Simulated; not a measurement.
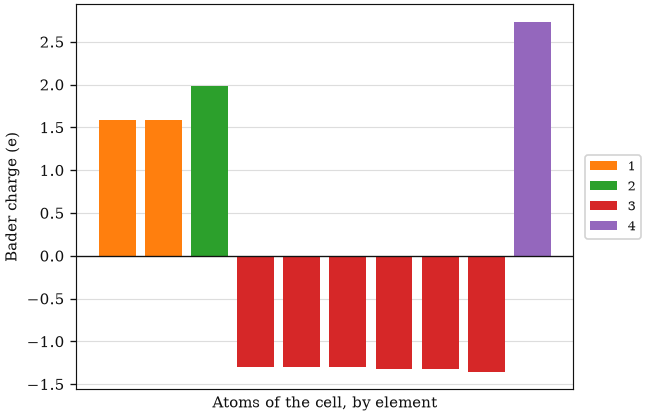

Bader charges of the atoms (positive: electrons lost).

Structure: Eu2LuTaO6 (amorphous cell), 10 atoms in the cell.

Level of theory: DFT PBEsol, scalar-relativistic, plane waves, PAW, spin-polarised, 2×2×2 k mesh, Gaussian smearing of 0.05 eV.

### Which number is which element?

1 is Eu; 2 is Lu; 3 is O; 4 is Ta. The Bader charges are Ta +2.73 e, Lu +1.98 e, Eu +1.59 e and O from −1.36 to −1.30 e.

The run may have settled in a state above the lowest, so this need not be the ground state. The atoms aren't at rest in this cell (largest force 0.6 eV/Å), so the relaxed material can differ. Spin-orbit coupling is left out, which matters for Ta and others.

Cost: the PBEsol single point behind this (10 atoms in its input) took 28 s of wall time on 8 threads of Intel Xeon Platinum 8259CL (Skylake/Cascade Lake), with a peak memory of 1 GiB. The host was shared, and the program was a development build.
